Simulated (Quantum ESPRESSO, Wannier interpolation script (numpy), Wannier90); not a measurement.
# FePt: Hall response under strain, part 2 of 2

Aim: follow the Hall conductivities of FePt as the cell is strained.

Quantum ESPRESSO and Wannier90; PBE, plane waves, spinors with spin–orbit coupling; Wannier interpolation.

So far. Step 6 (Sums over the zone): On the meshes from coarse to fine the spin Hall component z:xy at 300 K reads 352, 348 and 343 (hbar/e) S/cm. The last step changes it by about 1 %, so at the Fermi energy the sum has settled for this model. Step 7 (SCF on spinors, Quantum ESPRESSO): The run ends ferromagnetic, in the typed pattern.

### Step 8. Wannier90

Level of this step: PBE plane-wave DFT on spinors with spin-orbit coupling, PseudoDojo norm-conserving fully relativistic potentials; Wannier functions (Wannier90).

Wannier90 is run for this member, with no localisation steps.

File w.win:

```
num_wann = 36
num_bands = 74
exclude_bands = 1-16
dis_win_max = 68.82
dis_froz_max = 25.33
dis_num_iter = 100
dis_conv_tol = 1e-7
dis_mix_ratio = 0.8
num_iter = 0
conv_tol = 1e-6
conv_window = 4
num_print_cycles = 50
guiding_centres = true
spinors = true
spn_formatted = true
write_u_matrices = true
begin projections
f=0.000000,0.000000,0.000000:s;p;d
f=0.500000,0.500000,0.500000:s;p;d
end projections
begin unit_cell_cart
ang
 2.66790277 0.00000000 0.00000000
 0.00000000 2.66790277 0.00000000
 0.00000000 0.00000000 3.64406032
end unit_cell_cart
begin atoms_frac
Fe 0.00000000 0.00000000 0.00000000
Pt 0.50000000 0.50000000 0.50000000
end atoms_frac
mp_grid = 5 5 4
begin kpoints
 0.0000000000 0.0000000000 0.0000000000
 0.0000000000 0.0000000000 0.2500000000
 0.0000000000 0.0000000000 0.5000000000
 ... (the rest of the uniform mesh)
end kpoints
```

Launch:

```bash
$ OMP_NUM_THREADS=1 mpirun -n 8 wannier90.x w > wannier90.out
```

The program printed:

```text
[excerpt: banners, tables of k-points and intermediate centres left out]
                                    SYSTEM
                                    ------
                              Lattice Vectors (Ang)
                    a_1     2.667903   0.000000   0.000000
                    a_2     0.000000   2.667903   0.000000
                    a_3     0.000000   0.000000   3.644060
                   Unit Cell Volume:      25.93735  (Ang^3)
                        Reciprocal-Space Vectors (Ang^-1)
                    b_1     2.355103   0.000000   0.000000
[...]
 All done: wannier90 exiting
```

Read from the output:

* gauge-invariant spread: 23.76 Å²
* diagonal spread: 5.40e-4 Å²
* off-diagonal spread: 18.49 Å²
* total spread: 42.25 Å²

Interpolated by postw90 (geninterp) along a path through the zone, the model misses the run's bands near the Fermi energy by 20 meV r.m.s. (166 meV at most).

### Step 9. Interpolation on dense meshes

The same sums are made on Wannier90's model.

File berry.in:

```
seed = w
model = wannier90
reduce_mesh = true
fermi_energy = 22.32919
temperature = 300
threads = 8
electrons = 18
moments = -0.000 -0.000 2.924  -0.000 0.000 0.398
meshes = 35 35 28  75 75 60  115 115 92
outer_window = 12.0 68.82
frozen_window = 12.0 25.33
broadening = 0.1
plane = -0.0 -0.5 -0.5  0 1 0  0 0 1
plane_points = 61
node_window = 0.2
node_mesh = 14
```

Launch:

```bash
$ python berry.py berry.in
```

The program printed:

```text
Wannier interpolation of Berry-phase quantities

 bands 74, functions 36, k-points 100 (5 5 4), neighbours 6
 states in the outer window: 66 to 73; frozen: 20 to 24
 subspace: Omega_I = 23.7602 A^2 [...]; least singular value of the projections 1.44e-01; [...]; share on the trial orbitals 0.9885
 total spread 42.2478 A^2
   n      centre (A)                     spread (A^2)
   1    0.0000    0.0000    0.0000     1.5609
   2    0.0000    0.0000    0.0000     1.6165
   3    0.0000    0.0000    0.0000     1.6034
   4    0.0000    0.0000    0.0000     1.6650
   5    0.0000    0.0000    0.0000     1.5707
   6    0.0000    0.0000    0.0000     1.6234
[...]
sums are averaged over 16 operations of the point group (8 with time reversal)
 Fermi level of the model for 18 electrons at 300 K: 22.3829 eV (+54 meV from the typed one)
 model ready after 8 s

 anomalous Hall conductivity at the Fermi level (S/cm)
   mesh            T = 0: yz          zx          xy    |  T: yz          zx          xy       seconds   points summed
   35   35   28          0.0         0.0      -939.1  |         0.0         0.0      -895.3      10.2     34300
   75   75   60          0.0         0.0      -869.6  |         0.0         0.0      -903.0       8.9     28800
  115  115   92          0.0         0.0      -847.4  |         0.0         0.0      -871.9      27.0     93600
 mesh 35 35 28: spin Hall z:xy x:yz y:zx     409.6     972.4     324.0; orbital    1528.2     880.4     836.4; Nernst   0.000   0.000  -1.380
 mesh 75 75 60: spin Hall z:xy x:yz y:zx     388.3    1039.3     324.7; orbital    1530.8     898.1     852.9; Nernst   0.000   0.000  -0.584
 mesh 115 115 92: spin Hall z:xy x:yz y:zx     391.8    1045.1     319.9; orbital    1524.6     907.3     854.0; Nernst   0.000   0.000  -0.613
 largest part removed by the averaging on the shifted mesh 35 35 28 (noise of model and mesh): ahc 30, shc 33, ohc 52

 at the Fermi level, T = 300 K: states below 18.000, density of states 1.193 /eV a cell
 anomalous Nernst conductivity yz zx xy (A/(m K)):     0.000     0.000    -0.613
 plasma energies xx yy zz (eV):    6.704    6.704    5.670
 spin moment of the model (muB):    0.000    0.000    3.220
 orbital moment about the atoms (muB):   0.0000   0.0000   0.1305
 spin Hall conductivity ((hbar/e) S/cm); rows current, columns field
   x         0.0        0.0        0.0
             0.0        0.0     1045.1
             0.0     -319.9        0.0
   y         0.0        0.0    -1045.1
             0.0        0.0        0.0
           319.9        0.0        0.0
   z         0.0      391.8        0.0
          -391.8        0.0        0.0
             0.0        0.0        0.0
 orbital (atom-centred) Hall conductivity ((hbar/e) S/cm); rows current, columns field
   x         0.0        0.0        0.0
             0.0        0.0      907.3
             0.0     -854.0        0.0
   y         0.0        0.0     -907.3
             0.0        0.0        0.0
           854.0        0.0        0.0
   z         0.0     1524.6        0.0
         -1524.6        0.0        0.0
             0.0        0.0        0.0
[...]
curvature map on 61 x 61 points: largest |Omega| x y z (A^2)        0.0      217.3      323.7

 touching points of neighbouring bands within 0.2 eV: 5 found (3 s; the search isn't exhaustive)
    k (fractional)              lower band  E-EF (eV)  Chern number
   0.1732   0.4421   0.0000       17       0.093 line or unresolved
   0.4421   0.1732   0.0000       17       0.093 line or unresolved
  -0.4477   0.1831   0.0000       17       0.194 line or unresolved
   0.1831  -0.4477   0.0000       17       0.194 line or unresolved
   0.0000   0.0000  -0.2065       19       0.072       +1

 done after 61 s
```

Wall time 61 s (8 threads); peak memory 0.46 GiB.

Counting electrons on the dense mesh moves the Fermi energy by +54 meV from the typed one; the mesh and smearing of the self-consistent run and the miss of the model all enter. All sums of the script use the moved value.

The model follows the run's bands within 1.5 eV of the Fermi energy to 20 meV r.m.s. and 166 meV at worst, inside the 50 and 400 meV that were set as limits.

On the meshes from coarse to fine the Hall conductivity along the spin axis at 300 K reads -895, -903 and -872 S/cm. The last step changes it by about 4 %.

On the meshes from coarse to fine the spin Hall component z:xy at 300 K reads 410, 388 and 392 (hbar/e) S/cm. The last step changes it by under 1 %, so at the Fermi energy the sum has settled for this model.

### Step 10. The other members

The remaining members follow the same steps, on meshes that follow the cell. Their meshes and the values on the three meshes of the zone sum are listed; a run whose values don't stand shows the reason.

| run | SCF mesh | Wannier mesh | finest sum | net moment (μB) | Hall value where the run is magnetic, else spin Hall, on the three meshes |
| --- | --- | --- | --- | --- | --- |
| volume strain -0.030 | 8×8×6 | 5×5×4 | 115×115×92 | 3.31 | -857, -841, -851 |
| volume strain +0.030 | 8×8×6 | 5×5×4 | 110×110×88 | 3.39 | -842, -826, -809 |
| volume strain +0.060 | 8×8×6 | 5×5×4 | 110×110×88 | 3.41 | -775, -776, -777 |

### Step 11. Side by side

```
                 run  Hall conductivity along the spin axis (S/cm)  spin Hall conductivity ((hbar/e) S/cm)  miss along the path near the Fermi energy, r.m.s. (eV)  core-minutes
          unstrained                                          -825                                     343                                                  0.0183            20
volume strain -0.060                                          -872                                     392                                                  0.0198            20
volume strain -0.030                                          -851                                     366                                                  0.0189            21
volume strain +0.030                                          -809                                     322                                                  0.0162            21
volume strain +0.060                                          -777                                     313                                                  0.0173            22
```

The runs together. Table of anomalous Hall conductivity by shift of the Fermi energy, zero at the neutral filling:

```
shift of the Fermi energy (eV)  unstrained (S/cm)  volume strain -0.060 (S/cm)  volume strain -0.030 (S/cm)  volume strain +0.030 (S/cm)  volume strain +0.060 (S/cm)
                         -1.50              -1233                         -545                         -960                        -1550                        -2152
                         -1.25              -1629                        -1272                        -1420                        -1435                        -1226
                         -1.00              -1581                        -1949                        -1769                        -1515                        -1442
                         -0.75              -2134                        -2248                        -2320                        -1718                        -1504
                         -0.50              -1622                        -2890                        -2012                        -1303                        -1062
                         -0.25              -1103                        -1237                        -1157                         -945                         -870
                          0.00               -825                         -872                         -851                         -809                         -777
                          0.25               -618                         -640                         -627                         -605                         -593
                          0.50                181                          180                          223                          112                         73.5
                          0.75              -51.8                        -95.6                        -75.5                        -67.6                         -168
                          1.00                266                          142                          137                          532                          716
                          1.25               1122                          874                         1044                         1069                         1043
                          1.50                824                         1063                          941                          639                          568
```

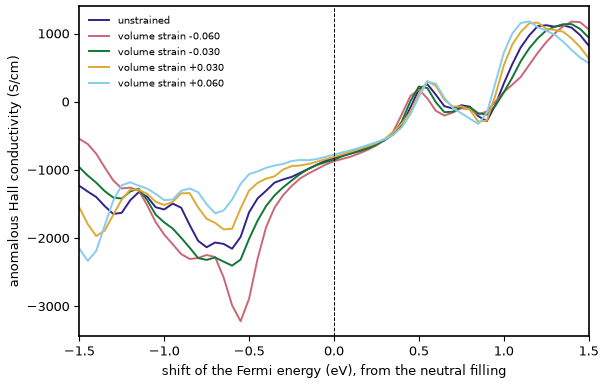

Anomalous Hall conductivity against shift of the Fermi energy.

### Step 12. A law for the trend

If no state crosses the Fermi energy abruptly, the value should move smoothly with the strain ε, and a parabola σ = c0 + c1 ε + c2 ε² should hold the slope and its change. Runs flagged as in doubt, or whose last mesh step exceeds 10 %, are not used. The run “volume strain +0.030” is left out of the fit.

```
     ε  computed (S/cm)   fit  residual
-0.060             -872  -872         0
-0.030             -851  -850        -1
 0.000             -825  -826         1
 0.060             -777  -777         0
```

Least squares gives c0 = -826, c1 = 797.4 and c2 = 378.8 S/cm, with an r.m.s. residual of 0.91. At ε = 0.030 the fit gives (-826) + (797.4) × (0.030) + (378.8) × (0.030)² = -802, and the run left out has -809.

### Step 13. Outcome

| Property | Result |
| --- | --- |
| Hall conductivity along the spin axis, unstrained | -825 S/cm |
| Hall conductivity along the spin axis, volume strain -0.060 | -872 S/cm |
| Hall conductivity along the spin axis, volume strain -0.030 | -851 S/cm |
| Hall conductivity along the spin axis, volume strain +0.030 | -809 S/cm |
| Hall conductivity along the spin axis, volume strain +0.060 | -777 S/cm |

The Hall conductivity along the spin axis spans 11 % of its largest size. Atoms moved with the cell and were not relaxed. The fit misses the run left out by 7 S/cm, against a spread of 95 over the series. All runs share the errors of the recipe, which such a test can't show. The net moments of the self-consistent runs, an atom, are 1.68 μB (unstrained), 1.64 μB (volume strain -0.060), 1.66 μB (volume strain -0.030), 1.70 μB (volume strain +0.030) and 1.71 μB (volume strain +0.060). The last mesh step of the sums reaches 31 S/cm, and differences under that aren't resolved. The core-minutes count the non-self-consistent and interface steps too, which are shown for the first run alone, but not the run along the path. Only the intrinsic part is computed; wherever there are carriers, scattering adds side-jump and skew parts of either sign. The typed magnetic state was kept.

[Logs and program files are shortened in this print: banners, set-up blocks, solver, clock and traceback lines can be left out without a mark of their own.]

[Logs are printed without paths, hosts, clocks, repeated set-up lines and the standing remarks that a program may print on its own settings, such as how far it seeks lower states.]

[Hosts, paths, dates, database ids (printed as entryN), source tags and the programs' standing remarks are cut or masked in the printed files.]

[Where a cell is said to come from a database of computed structures, the database is the Materials Project.]

[Lattice constants of own cells that a recipe calls measured were typed without a cited source.]

[This study's Quantum ESPRESSO runs used version 7.5.]
